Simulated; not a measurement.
# C3H5N: a spread of methods and bases

How do the results and run time of C3H5N respond when the settings are drawn wide?

The runs use an electronic-structure code, Gaussian basis; the settings change from run to run.

## 1. The geometry

An earlier PBE0-D4 in a triple-zeta def2 set relaxation fixed the geometry.

SMILES `NC1=CC1`, 9 atoms, charge 0, spin multiplicity 1.

Atoms are counted from 1 here; the program's logs count them from 0.

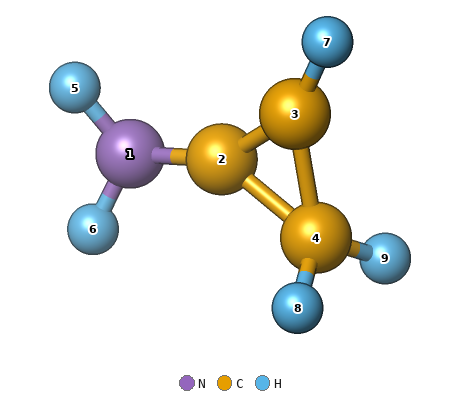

The geometry (nitrogen purple, carbon amber, hydrogen blue); atoms are numbered from 1 in the order of the file.

Coordinates:

```mol
C3H5N
  3D, bonds by distance, orders not assigned

  9  9  0  0  0  0  0  0  0  0999 V2000
   -0.3400    1.2960   -0.8207 N   0  0
    0.1103    0.1874   -0.1934 C   0  0
    1.0106   -0.7103    0.0531 C   0  0
   -0.3520   -0.9285    0.6617 C   0  0
    0.3495    1.9283   -1.1924 H   0  0
   -1.1485    1.7414   -0.4222 H   0  0
    1.9941   -1.1211   -0.0776 H   0  0
   -0.5094   -0.7574    1.7308 H   0  0
   -1.0263   -1.6822    0.2437 H   0  0
  1  2  8  0
  2  3  8  0
  3  4  8  0
  1  5  8  0
  1  6  8  0
  3  7  8  0
  4  8  8  0
  4  9  8  0
  2  4  8  0
M  END
```

## 2. wB97X-V/cc-pVTZ-DK

Set apart from the defaults: unrestricted orbitals, a grid of angular degree 47.

Input file in.yaml:

```yaml
crystal:
  periodic: [false, false, false]
  atoms:
    - {symbol: N, position_ang: [-0.340008, 1.296031, -0.820657]}
    - {symbol: C, position_ang: [0.110311, 0.187430, -0.193387]}
    - {symbol: C, position_ang: [1.010649, -0.710298, 0.053078]}
    - {symbol: C, position_ang: [-0.351995, -0.928458, 0.661700]}
    - {symbol: H, position_ang: [0.349537, 1.928326, -1.192433]}
    - {symbol: H, position_ang: [-1.148512, 1.741372, -0.422177]}
    - {symbol: H, position_ang: [1.994139, -1.121123, -0.077632]}
    - {symbol: H, position_ang: [-0.509442, -0.757361, 1.730805]}
    - {symbol: H, position_ang: [-1.026278, -1.682218, 0.243702]}
basis:
  gaussian: {orbitals: cc-pVTZ-DK, final_grid: {core_spheres: 20, valence_spheres: 16, degree: 47}}
magnetization: {spin_polarized: true, initial_magnetization: 0}
hamiltonian: {xc: {name: wB97X-V}}
```

The run is started by

```bash
$ dft run in.yaml --threads 2 --pin off --events-out ev --progress --plain --max-ram 4352MiB
```

Log:

```text
Functional definition: wB97X-V
  name "wB97X-V"
  cite "Mardirossian & Head-Gordon, Phys. Chem. Chem. Phys. 16, 9904 (2014) doi:10.1039/C3CP54374A"
  cite "Becke, J. Chem. Phys. 107, 8554 (1997) doi:10.1063/1.475007"
  cite "Vydrov & Van Voorhis, J. Chem. Phys. 133, 244103 (2010) doi:10.1063/1.3521275"
  parameter omega = 0.3/bohr
  parameter cx = 0.167
  parameter cx1 = 0.603
  parameter cx2 = 1.194
  parameter css0 = 0.556
  parameter css1 = -0.257
  parameter cos0 = 1.219
  parameter cos1 = -1.850
  parameter b = 6.0
  parameter c = 0.01
  exchange = spin_sum(e_x_unif_sr(omega)*poly(b97_u_x, 1 - cx, cx1, cx2)) + cx*exact_x_sr(omega) + exact_x_lr(omega)
  correlation = spin_sum(e_c_pw_same_spin*poly(b97_u_same, css0, css1))
      + integral(e_c_pw_opposite_spin*poly(b97_u_opposite, cos0, cos1)) + vv10(b, c)
973 factors; their error is unknown
249 factors; integrals over basis functions are off by at most 9.6e-6 eV
mean field evaluation 1: about -4678.1998 eV, gradient 3.1e1 eV
mean field evaluation 2: about -4680.4365 eV, gradient 2.1e1 eV
mean field evaluation 4: about -4682.2057 eV, gradient 8.3e-1 eV
mean field evaluation 8: about -4682.2028 eV, gradient 2.0e-1 eV
mean field evaluation 16: about -4682.2029 eV, gradient 2.3e-5 eV
mean field -4682.20287138 eV, -172.0677818120 hartree, gradient 2.3e-5 eV, S^2 0.000000; 0 other end points of the search recorded, 0 dependent functions left out
reference -4682.20286961 eV, -172.0677817470 hartree; 15, 15 occupied and 175, 175 virtual orbitals, 973 factors
Total energy: -4682.20286961 eV, -172.0677817470 hartree
Relativity: scalar
```

Run time: 8.5 s. Hardware: 2 threads of Arm Neoverse V2, shared host; peak memory 0.53 GiB.

⟨S²⟩ 0.000.

## 3. B2GP-PLYP/ANO-RCC-VTZP

This run has atoms shaken by 0.15 Å.

Input file in.yaml:

```yaml
crystal:
  periodic: [false, false, false]
  atoms:
    - {symbol: N, position_ang: [-0.281968, 1.013240, -0.771462]}
    - {symbol: C, position_ang: [-0.115318, 0.193282, -0.138215]}
    - {symbol: C, position_ang: [0.942633, -0.637831, 0.060476]}
    - {symbol: C, position_ang: [-0.003822, -0.873615, 0.783318]}
    - {symbol: H, position_ang: [0.442347, 1.799151, -1.457889]}
    - {symbol: H, position_ang: [-1.149217, 1.535157, -0.427685]}
    - {symbol: H, position_ang: [2.036253, -1.284142, -0.318426]}
    - {symbol: H, position_ang: [-0.503545, -0.752519, 1.691947]}
    - {symbol: H, position_ang: [-1.057203, -1.404554, 0.234855]}
basis:
  gaussian: {orbitals: ANO-RCC-VTZP}
hamiltonian: {xc: {name: B2GP-PLYP}}
output: {forces: true}
```

Same command.

Log:

```text
Functional definition: B2GP-PLYP
  name "B2GP-PLYP"
  cite "Karton, Tarnopolsky, Lamère, Schatz & Martin, J. Phys. Chem. A 112, 12868 (2008) doi:10.1021/jp801805p"
  cite "Becke, Phys. Rev. A 38, 3098 (1988) doi:10.1103/PhysRevA.38.3098"
  cite "Lee, Yang & Parr, Phys. Rev. B 37, 785 (1988) doi:10.1103/PhysRevB.37.785"
  parameter a = 0.65
  parameter c = 0.36
  exchange = (1 - a)*b88_x + a*exact_x
  correlation = (1 - c)*lyp_c + c*(mp2_os + mp2_ss)
1099 factors; integrals over basis functions are off by at most 8.9e-4 eV
mean field evaluation 1: about -4652.4491 eV, gradient 6.0e1 eV
mean field evaluation 2: about -4652.4507 eV, gradient 6.0e1 eV
mean field evaluation 4: about -4660.7779 eV, gradient 6.3e0 eV
mean field evaluation 8: about -4660.8815 eV, gradient 2.5e-1 eV
mean field evaluation 16: about -4660.8819 eV, gradient 1.9e-4 eV
mean field -4660.88193341 eV, -171.2842517937 hartree, gradient 5.2e-6 eV, S^2 0.000000; 0 other end points of the search recorded, 0 dependent functions left out
4 core orbitals not correlated: weight in the atoms' cores, before any rotation towards them, 1.000 or more for the frozen orbitals, at most 0.000 for the correlated occupied ones
reference -4660.88208550 eV, -171.2842573827 hartree; 11, 11 occupied and 175, 175 virtual orbitals, 1099 factors
second order -22.55086367 eV of doubles, -0.00000000 eV of singles
the calculation of the forces begins
Total energy: -4669.00039642 eV, -171.5825998062 hartree
Relativity: scalar
Atom 0 at    -0.281968     1.013240    -0.771462 Å, force    -8.616001    29.565974   -18.377527 eV/Å
Atom 1 at    -0.115318     0.193282    -0.138215 Å, force    12.600260   -23.411484    15.293435 eV/Å
Atom 2 at     0.942633    -0.637831     0.060476 Å, force    15.460806    -0.195049    -7.348005 eV/Å
Atom 3 at    -0.003822    -0.873615     0.783318 Å, force   -15.839215    -4.275167     5.593630 eV/Å
Atom 4 at     0.442347     1.799151    -1.457889 Å, force    -2.267577    -3.426692     2.381983 eV/Å
Atom 5 at    -1.149217     1.535157    -0.427685 Å, force     1.068968     0.473907    -1.985396 eV/Å
Atom 6 at     2.036253    -1.284142    -0.318426 Å, force    -3.876622     2.530105     0.805707 eV/Å
Atom 7 at    -0.503545    -0.752519     1.691947 Å, force     0.828540     0.137824     2.648782 eV/Å
Atom 8 at    -1.057203    -1.404554     0.234855 Å, force     0.640843    -1.399419     0.987390 eV/Å
Dipole moment:    -0.048183     0.784024    -0.241409 e Å
```

It took 27 s on 2 threads of Arm Neoverse V2, shared host; peak memory 0.69 GiB.

Largest force 35.862 eV/Å, dipole 3.95 D.

## 4. r2SCAN/def2-TZVPD

Options: unrestricted orbitals, D3(BJ) with three-body dispersion.

Input file in.yaml:

```yaml
crystal:
  periodic: [false, false, false]
  atoms:
    - {symbol: N, position_ang: [-0.340008, 1.296031, -0.820657]}
    - {symbol: C, position_ang: [0.110311, 0.187430, -0.193387]}
    - {symbol: C, position_ang: [1.010649, -0.710298, 0.053078]}
    - {symbol: C, position_ang: [-0.351995, -0.928458, 0.661700]}
    - {symbol: H, position_ang: [0.349537, 1.928326, -1.192433]}
    - {symbol: H, position_ang: [-1.148512, 1.741372, -0.422177]}
    - {symbol: H, position_ang: [1.994139, -1.121123, -0.077632]}
    - {symbol: H, position_ang: [-0.509442, -0.757361, 1.730805]}
    - {symbol: H, position_ang: [-1.026278, -1.682218, 0.243702]}
basis:
  gaussian: {orbitals: def2-TZVPD}
magnetization: {spin_polarized: true, initial_magnetization: 0}
hamiltonian: {xc: {name: r2SCAN}, dispersion: d3bjatm}
```

Same command.

Log:

```text
Functional definition: r2SCAN
  name "r2SCAN"
  cite "Furness, Kaplan, Ning, Perdew & Sun, J. Phys. Chem. Lett. 11, 8208 (2020) doi:10.1021/acs.jpclett.0c02405"
  cite "Furness, Kaplan, Ning, Perdew & Sun, J. Phys. Chem. Lett. 11, 9248 (2020) doi:10.1021/acs.jpclett.0c03077"
  parent r2scan
  parameter k0 = 0.174
  parameter k1 = 0.065
  parameter a1 = 4.9479
  exchange = r2scan_x(k0 = k0, k1 = k1, a1 = a1)
  correlation = r2scan_c
956 factors; their error is unknown
mean field evaluation 1: about -4667.8966 eV, gradient 5.0e1 eV
mean field evaluation 2: about -4657.3298 eV, gradient 6.7e1 eV
mean field evaluation 4: about -4678.7591 eV, gradient 6.7e0 eV
mean field evaluation 8: about -4678.9398 eV, gradient 4.3e-1 eV
mean field evaluation 16: about -4678.9403 eV, gradient 3.0e-5 eV
mean field -4678.94029491 eV, -171.9478843382 hartree, gradient 3.2e-5 eV, S^2 0.000000; 0 other end points of the search recorded, 0 dependent functions left out
reference -4678.94030905 eV, -171.9478848579 hartree; 15, 15 occupied and 178, 178 virtual orbitals, 956 factors
Total energy: -4678.97917936 eV, -171.9493133156 hartree
```

Run time: 7.5 s. Hardware: 2 threads of Arm Neoverse V2, shared host; peak memory 0.28 GiB.

⟨S²⟩ 0.000.

## 5. B97/x2c-TZVPPall

Changes to in.yaml since step 4:

```diff
@@ -13,4 +13,4 @@
 basis:
-  gaussian: {orbitals: def2-TZVPD}
-magnetization: {spin_polarized: true, initial_magnetization: 0}
-hamiltonian: {xc: {name: r2SCAN}, dispersion: d3bjatm}
+  gaussian: {orbitals: x2c-TZVPPall}
+hamiltonian: {xc: {name: B97}}
+output: {forces: true}
```

Launched as before.

Log:

```text
Functional definition: B97
  name "B97"
  cite "Becke, J. Chem. Phys. 107, 8554 (1997) doi:10.1063/1.475007"
  parameter cx = 0.1943
  parameter cx0 = 0.8094
  parameter cx1 = 0.5073
  parameter cx2 = 0.7481
  parameter css0 = 0.1737
  parameter css1 = 2.3487
  parameter css2 = -2.4868
  parameter cos0 = 0.9454
  parameter cos1 = 0.7471
  parameter cos2 = -4.5961
  exchange = spin_sum(e_x_unif_s*poly(b97_u_x, cx0, cx1, cx2)) + cx*exact_x
  correlation = spin_sum(e_c_pw_same_spin*poly(b97_u_same, css0, css1, css2))
      + integral(e_c_pw_opposite_spin*poly(b97_u_opposite, cos0, cos1, cos2))
990 factors; their error is unknown
mean field evaluation 1: about -4672.8042 eV, gradient 6.5e1 eV
mean field evaluation 2: about -4667.5240 eV, gradient 7.9e1 eV
mean field evaluation 4: about -4682.1291 eV, gradient 5.9e0 eV
mean field evaluation 8: about -4682.2061 eV, gradient 5.2e-1 eV
mean field evaluation 16: about -4682.2064 eV, gradient 3.9e-5 eV
mean field -4682.20644936 eV, -172.0679133004 hartree, gradient 4.5e-5 eV, S^2 0.000000; 0 other end points of the search recorded, 0 dependent functions left out
the calculation of the forces begins
reference -4682.20647255 eV, -172.0679141528 hartree; 15, 15 occupied and 179, 179 virtual orbitals, 990 factors
Total energy: -4682.20647255 eV, -172.0679141528 hartree
Relativity: scalar
Atom 0 at    -0.340008     1.296031    -0.820657 Å, force    -0.091919     0.185255    -0.184907 eV/Å
Atom 1 at     0.110311     0.187430    -0.193387 Å, force     0.033079     0.197240    -0.095557 eV/Å
Atom 2 at     1.010649    -0.710298     0.053078 Å, force     0.598551    -0.134835    -0.124234 eV/Å
Atom 3 at    -0.351995    -0.928458     0.661700 Å, force    -0.486731    -0.339878     0.376999 eV/Å
Atom 4 at     0.349537     1.928326    -1.192433 Å, force     0.023176     0.063490    -0.015817 eV/Å
Atom 5 at    -1.148512     1.741372    -0.422177 Å, force    -0.033545     0.051454     0.017768 eV/Å
Atom 6 at     1.994139    -1.121123    -0.077632 Å, force     0.005268     0.010557    -0.011194 eV/Å
Atom 7 at    -0.509442    -0.757361     1.730805 Å, force    -0.021124    -0.010138     0.026846 eV/Å
Atom 8 at    -1.026278    -1.682218     0.243702 Å, force    -0.026754    -0.023147     0.010096 eV/Å
Dipole moment:    -0.034636     0.422540    -0.070911 e Å
```

Wall time 6.5 s (2 threads of Arm Neoverse V2, shared host); peak memory 0.4 GiB.

Largest force 0.703 eV/Å, dipole 2.06 D.

## 6. LC-wPBE/def2-TZVP

Set apart from the defaults: unrestricted orbitals, atoms shaken by 0.15 Å, a point charge of -1.00 e beside it, high accuracy.

Input file in.yaml:

```yaml
crystal:
  periodic: [false, false, false]
  atoms:
    - {symbol: N, position_ang: [-0.141050, 1.323498, -0.714909]}
    - {symbol: C, position_ang: [0.221274, 0.426126, -0.523784]}
    - {symbol: C, position_ang: [1.167898, -0.696145, 0.117505]}
    - {symbol: C, position_ang: [-0.661779, -1.438994, 0.797520]}
    - {symbol: H, position_ang: [0.325741, 2.110864, -1.095220]}
    - {symbol: H, position_ang: [-1.272587, 1.736946, -0.309996]}
    - {symbol: H, position_ang: [2.271458, -1.233085, -0.188775]}
    - {symbol: H, position_ang: [-0.485164, -0.736635, 1.837926]}
    - {symbol: H, position_ang: [-0.867829, -1.711813, 0.097805]}
basis:
  gaussian: {orbitals: def2-TZVP, point_charges: [{charge: -1.00, position_ang: [7.226, 0.311, -0.601]}]}
magnetization: {spin_polarized: true, initial_magnetization: 0}
hamiltonian: {xc: {name: LC-wPBE}}
accuracy: high
output: {forces: true}
```

Launched as before.

Log:

```text
Functional definition: LC-wPBE
  name "LC-wPBE"
  cite "Vydrov & Scuseria, J. Chem. Phys. 125, 234109 (2006) doi:10.1063/1.2409292"
  cite "Heyd & Scuseria, J. Chem. Phys. 120, 7274 (2004) doi:10.1063/1.1668634"
  cite "Ernzerhof & Perdew, J. Chem. Phys. 109, 3313 (1998) doi:10.1063/1.476928"
  cite "Perdew, Burke & Ernzerhof, Phys. Rev. Lett. 77, 3865 (1996) doi:10.1103/PhysRevLett.77.3865"
  parent pbe
  parameter omega = 0.4/bohr
  exchange = pbe_x_sr(omega) + exact_x_lr(omega)
  correlation = pbe_c
2809 factors; integrals over basis functions are off by at most 3.7e-9 eV
582 factors; integrals over basis functions are off by at most 2.6e-9 eV
mean field evaluation 1: about -4650.3200 eV, gradient 4.3e1 eV
mean field evaluation 2: about -4646.4473 eV, gradient 4.4e1 eV
mean field evaluation 4: about -4659.8382 eV, gradient 4.3e0 eV
mean field evaluation 8: about -4660.0338 eV, gradient 6.1e-1 eV
mean field evaluation 16: about -4660.0528 eV, gradient 2.2e-2 eV
mean field evaluation 32: about -4660.0529 eV, gradient 5.9e-6 eV
mean field evaluation 64: about -4660.8269 eV, gradient 1.7e0 eV
mean field evaluation 96: about -4660.8970 eV, gradient 6.6e-4 eV
mean field evaluation 128: about -4660.8970 eV, gradient 2.1e-7 eV
mean field evaluation 160: about -4660.8970 eV, gradient 7.3e-4 eV
mean field evaluation 192: about -4660.6645 eV, gradient 1.3e0 eV
mean field -4660.89703111 eV, -171.2848066237 hartree, gradient 3.4e-8 eV, S^2 0.905380; 10 other end points of the search recorded, 0 dependent functions left out
the calculation of the forces begins
reference -4660.89703111 eV, -171.2848066237 hartree; 15, 15 occupied and 139, 139 virtual orbitals, 2809 factors
Total energy: -4660.89703111 eV, -171.2848066237 hartree
Atom 0 at    -0.141050     1.323498    -0.714909 Å, force   -18.066348    39.693353    -8.105546 eV/Å
Atom 1 at     0.221274     0.426126    -0.523784 Å, force    21.481316   -45.657874    11.485864 eV/Å
Atom 2 at     1.167898    -0.696145     0.117505 Å, force    -3.894048     1.740738    -1.036977 eV/Å
Atom 3 at    -0.661779    -1.438994     0.797520 Å, force    14.249155    14.003103    27.220825 eV/Å
Atom 4 at     0.325741     2.110864    -1.095220 Å, force     0.200465     1.659537    -0.457319 eV/Å
Atom 5 at    -1.272587     1.736946    -0.309996 Å, force     0.980466    -0.128330    -0.652063 eV/Å
Atom 6 at     2.271458    -1.233085    -0.188775 Å, force    -4.013455     1.568855     0.175353 eV/Å
Atom 7 at    -0.485164    -0.736635     1.837926 Å, force    -1.689284    -2.754486    -3.689839 eV/Å
Atom 8 at    -0.867829    -1.711813     0.097805 Å, force    -9.250688   -10.143442   -24.918182 eV/Å
Dipole moment:    -0.082773     0.786287    -0.385593 e Å
```

Wall time 50 s (2 threads of Arm Neoverse V2, shared host); peak memory 0.76 GiB.

Largest force 51.750 eV/Å, dipole 4.23 D, ⟨S²⟩ 0.905. The spin excess of 0.91 shows a contaminated determinant.

## 7. CCSD/6-31G*

Options: multiplicity 3, 4 DIIS vectors, the search for lower states set to full.

Input file in.yaml:

```yaml
crystal:
  periodic: [false, false, false]
  atoms:
    - {symbol: N, position_ang: [-0.340008, 1.296031, -0.820657]}
    - {symbol: C, position_ang: [0.110311, 0.187430, -0.193387]}
    - {symbol: C, position_ang: [1.010649, -0.710298, 0.053078]}
    - {symbol: C, position_ang: [-0.351995, -0.928458, 0.661700]}
    - {symbol: H, position_ang: [0.349537, 1.928326, -1.192433]}
    - {symbol: H, position_ang: [-1.148512, 1.741372, -0.422177]}
    - {symbol: H, position_ang: [1.994139, -1.121123, -0.077632]}
    - {symbol: H, position_ang: [-0.509442, -0.757361, 1.730805]}
    - {symbol: H, position_ang: [-1.026278, -1.682218, 0.243702]}
basis:
  gaussian: {orbitals: "6-31G*"}
magnetization: {spin_polarized: true, initial_magnetization: 2}
hamiltonian: {xc: {name: HF}}
correlation: {method: ccsd, diis_vectors: 4}
scf: {lower_state_search: full}
```

Same command.

Log:

```text
Functional definition: HF
  name "HF"
  cite "Fock, Z. Phys. 61, 126 (1930) doi:10.1007/BF01340294"
  parent pbe
  exchange = exact_x
  correlation = 0
729 factors; integrals over basis functions are off by at most 5.8e-4 eV
mean field evaluation 1: about -4642.4196 eV, gradient 2.1e1 eV
mean field evaluation 2: about -4642.4242 eV, gradient 2.1e1 eV
mean field evaluation 4: about -4645.2699 eV, gradient 2.9e0 eV
mean field evaluation 8: about -4645.4069 eV, gradient 1.2e-1 eV
mean field evaluation 16: about -4644.8802 eV, gradient 7.8e0 eV
mean field evaluation 32: about -4578.7159 eV, gradient 1.1e2 eV
mean field evaluation 64: about -4642.1065 eV, gradient 5.8e0 eV
mean field evaluation 96: about -4633.9726 eV, gradient 3.7e1 eV
mean field evaluation 128: about -4642.2924 eV, gradient 5.5e0 eV
mean field evaluation 160: about -4641.1133 eV, gradient 2.4e0 eV
mean field evaluation 192: about -4642.8095 eV, gradient 1.1e0 eV
mean field -4645.40705930 eV, -170.7155606593 hartree, gradient 2.8e-6 eV, S^2 2.032130; 8 other end points of the search recorded, 0 dependent functions left out
4 core orbitals not correlated: weight in the atoms' cores, before any rotation towards them, 1.000 or more for the frozen orbitals, at most 0.000 for the correlated occupied ones
reference -4645.40705930 eV, -170.7155606593 hartree; 12, 10 occupied and 54, 56 virtual orbitals, 729 factors
second order -13.66768252 eV of doubles, -0.00000000 eV of singles
cycle   1  -14.30614899 eV  change   -6.4e-1 eV  update   8.7e-2
cycle   2  -14.72922846 eV  change   -4.2e-1 eV  update   3.0e-2
cycle   3  -14.82977174 eV  change   -1.0e-1 eV  update   2.0e-2
cycle   4  -14.83313866 eV  change   -3.4e-3 eV  update   9.3e-3
cycle   5  -14.83378569 eV  change   -6.5e-4 eV  update   4.7e-3
cycle   6  -14.83298998 eV  change    8.0e-4 eV  update   2.2e-3
cycle   7  -14.83373642 eV  change   -7.5e-4 eV  update   1.4e-3
cycle   8  -14.83472487 eV  change   -9.9e-4 eV  update   7.4e-4
cycle   9  -14.83519383 eV  change   -4.7e-4 eV  update   4.1e-4
cycle  10  -14.83518751 eV  change    6.3e-6 eV  update   2.2e-4
cycle  11  -14.83506961 eV  change    1.2e-4 eV  update   1.4e-4
cycle  12  -14.83508419 eV  change   -1.5e-5 eV  update   5.0e-5
cycle  13  -14.83504760 eV  change    3.7e-5 eV  update   2.9e-5
cycle  14  -14.83504918 eV  change   -1.6e-6 eV  update   1.1e-5
Total energy: -4660.24210848 eV, -171.2607386610 hartree
```

It took 6 s on 2 threads of Arm Neoverse V2, shared host; peak memory 0.34 GiB.

⟨S²⟩ 2.032, T1 0.019.

## 8. BLYP/aug-cc-pVDZ

Set apart from the defaults: atoms shaken by 0.08 Å, D3(BJ) dispersion.

Input file in.yaml:

```yaml
crystal:
  periodic: [false, false, false]
  atoms:
    - {symbol: N, position_ang: [-0.411404, 1.428214, -0.753657]}
    - {symbol: C, position_ang: [0.140439, 0.238526, -0.263957]}
    - {symbol: C, position_ang: [0.937852, -0.856844, 0.155421]}
    - {symbol: C, position_ang: [-0.323940, -0.875423, 0.635465]}
    - {symbol: H, position_ang: [0.237068, 2.009492, -1.174095]}
    - {symbol: H, position_ang: [-1.134494, 1.873956, -0.410330]}
    - {symbol: H, position_ang: [2.094352, -1.188848, -0.123241]}
    - {symbol: H, position_ang: [-0.515285, -0.766010, 1.681345]}
    - {symbol: H, position_ang: [-1.037096, -1.841686, 0.272409]}
basis:
  gaussian: {orbitals: aug-cc-pVDZ}
hamiltonian: {xc: {name: BLYP}, dispersion: d3bj}
```

The command is unchanged.

Log:

```text
Functional definition: BLYP
  name "BLYP"
  cite "Becke, Phys. Rev. A 38, 3098 (1988) doi:10.1103/PhysRevA.38.3098"
  cite "Lee, Yang & Parr, Phys. Rev. B 37, 785 (1988) doi:10.1103/PhysRevB.37.785"
  parameter beta = 0.0042
  parameter a = 0.04918
  parameter b = 0.132
  parameter c = 0.2533
  parameter d = 0.349
  exchange = b88_x(beta = beta)
  correlation = lyp_c(a = a, b = b, c = c, d = d)
1242 factors; their error is unknown
mean field evaluation 1: about -4659.7443 eV, gradient 8.3e1 eV
mean field evaluation 2: about -4591.8596 eV, gradient 1.6e2 eV
mean field evaluation 4: about -4675.1523 eV, gradient 2.5e1 eV
mean field evaluation 8: about -4676.5174 eV, gradient 3.5e-1 eV
mean field evaluation 16: about -4676.4713 eV, gradient 1.1e-4 eV
mean field -4676.47127899 eV, -171.8571496769 hartree, gradient 3.5e-5 eV, S^2 0.000000; 0 other end points of the search recorded, 0 dependent functions left out
reference -4676.47173596 eV, -171.8571664700 hartree; 15, 15 occupied and 122, 122 virtual orbitals, 1242 factors
Total energy: -4676.76631321 eV, -171.8679919845 hartree
```

Wall time 1.9 s (2 threads of Arm Neoverse V2, shared host).

(Continued in part 2 of 2.)
